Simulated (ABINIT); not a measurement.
Related calculations, starting from TiO2 (Pnma).

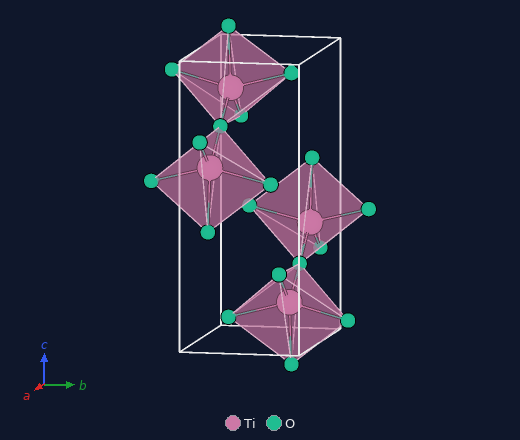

The structure (titanium pink, oxygen teal). Some periodic images of atoms are drawn too.

```
Ti O
1.0
     5.98683    0.00000    0.00000
     0.00000    3.77299    0.00000
     0.00000    0.00000    9.07315
Ti O
4 8
Direct
  0.48787 0.25000 0.86415
  0.51213 0.75000 0.13585
  0.98787 0.25000 0.63585
  0.01213 0.75000 0.36415
  0.46232 0.75000 0.91832
  0.73610 0.25000 0.75453
  0.26390 0.75000 0.24547
  0.53768 0.25000 0.08168
  0.96232 0.75000 0.58168
  0.23610 0.25000 0.74547
  0.76390 0.75000 0.25453
  0.03768 0.25000 0.41832
```

The cell and positions are those that the Materials Project relaxed with its own functionals (PBE, PBE+U or r2SCAN), kept fixed. This is not the form that TiO2 usually takes at ambient conditions.

G0W0 on LDA (2×4×1 mesh, Godby-Needs plasmon pole), bands and screening cutoff raised together. Program: ABINIT 10.8.3.

| run | 1000 / bands | G0W0 gap (eV) |
| --- | --- | --- |
| 418 bands, screening to 149.7 eV | 2.392 | 4.999 |
| 303 bands, screening to 116.7 eV | 3.3 | 5.024 |
| 220 bands, screening to 89.8 eV | 4.545 | 5.046 |
| 159 bands, screening to 67.5 eV | 6.289 | 5.120 |
| 94 bands, screening to 37.6 eV | 10.64 | 5.628 |

Fit the values against 1000 / bands by a straight line and predict the withheld run, 121 bands, screening to 50.9 eV (1000 / bands = 8.264). How good is the prediction?

Least squares: the means are x = 5.433 and y = 5.163 eV; Σ(x − x̄)(y − ȳ) = 3.283 and Σ(x − x̄)² = 42.41, so the slope is 0.0774.

G0W0: 4.743 +0.0774 x eV, with an r.m.s. residual of 0.069 eV. It predicts 5.383 eV; the run gave 5.275 eV, a miss of −0.108 eV, 17 % of the range of the series. The form is too simple for this series: the cheapest rung is not yet where the law holds.

With all rows in place the slope between neighbours lies between +0.01767 and +0.1487, so the series is no line and its intercept is not to be trusted; the two rows nearest to it give 4.933 eV.

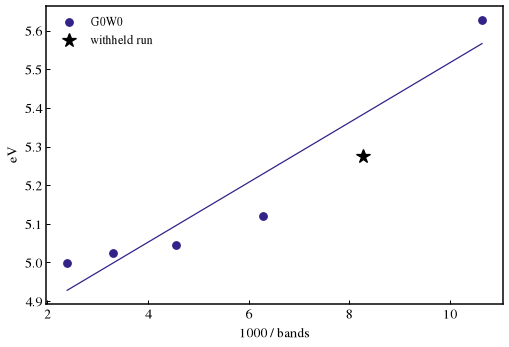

The fit and the withheld run.

Limits: not at the basis limit; coarse k mesh.

Wall times in the study that this comes from, which may hold more runs than are used here (ABINIT, LDA, TiO2, 12 atoms, cutoff 38 Ha), on shared hosts:

| run | k-mesh | bands | screening cutoff | frequencies | hardware | wall time |
| --- | --- | --- | --- | --- | --- | --- |
| SCF | 4×4×2 | – | – | – | 8 MPI ranks of Arm Neoverse V2 | 3.1 min |
| states at fixed density | 2×4×1 | 458 | – | – | 6 MPI ranks of Arm Neoverse V2 | 7.1 min |
| screening | 2×4×1 | 94 | 1.4 Ha | plasmon pole | 8 MPI ranks of Arm Neoverse V2 | 42 s |
| G0W0 self-energy | 2×4×1 | 94 | 1.4 Ha | plasmon pole | 8 MPI ranks of Arm Neoverse V2 | 8.1 s |
| screening | 2×4×1 | 121 | 1.9 Ha | plasmon pole | 8 MPI ranks of Arm Neoverse V2 | 83 s |
| G0W0 self-energy | 2×4×1 | 121 | 1.9 Ha | plasmon pole | 8 MPI ranks of Arm Neoverse V2 | 12 s |
| screening | 2×4×1 | 159 | 2.5 Ha | plasmon pole | 8 MPI ranks of Arm Neoverse V2 | 2 min |
| G0W0 self-energy | 2×4×1 | 159 | 2.5 Ha | plasmon pole | 8 MPI ranks of Arm Neoverse V2 | 19 s |
| screening | 2×4×1 | 220 | 3.3 Ha | plasmon pole | 8 MPI ranks of Arm Neoverse V2 | 3 min |
| G0W0 self-energy | 2×4×1 | 220 | 3.3 Ha | plasmon pole | 8 MPI ranks of Arm Neoverse V2 | 35 s |
| screening | 2×4×1 | 303 | 4.3 Ha | plasmon pole | 8 MPI ranks of Arm Neoverse V2 | 4.9 min |
| G0W0 self-energy | 2×4×1 | 303 | 4.3 Ha | plasmon pole | 8 MPI ranks of Arm Neoverse V2 | 90 s |
| screening | 2×4×1 | 418 | 5.5 Ha | plasmon pole | 8 MPI ranks of Arm Neoverse V2 | 7.8 min |
| G0W0 self-energy | 2×4×1 | 418 | 5.5 Ha | plasmon pole | 8 MPI ranks of Arm Neoverse V2 | 3.9 min |

Each time is that of one step. Some steps read the files of earlier runs, which need not all be listed here.

[Paths, hosts, dates, memory and timing lines, banners, echoed tables and standing remarks are left out of the program output.]

[Logs are printed without paths, hosts, clocks, repeated set-up lines and the standing remarks that a program may print on its own settings, such as how far it seeks lower states.]

[Runs of the session that timed out or met a known fault of the program may be left out.]

[Hosts, paths, dates, database ids (printed as entryN), source tags and the programs' standing remarks are cut or masked in the printed files.]

[G0W0 gaps are taken among the corrected bands and points alone; a level outside them can change the order at an edge.]

[Where the unnamed code stands beside ABINIT at settings called matched, ABINIT's density can come from a denser mesh and the files from another edition; pairs whose starting gaps differed by over 0.03 eV were left out, so agreement reads better than it is.]
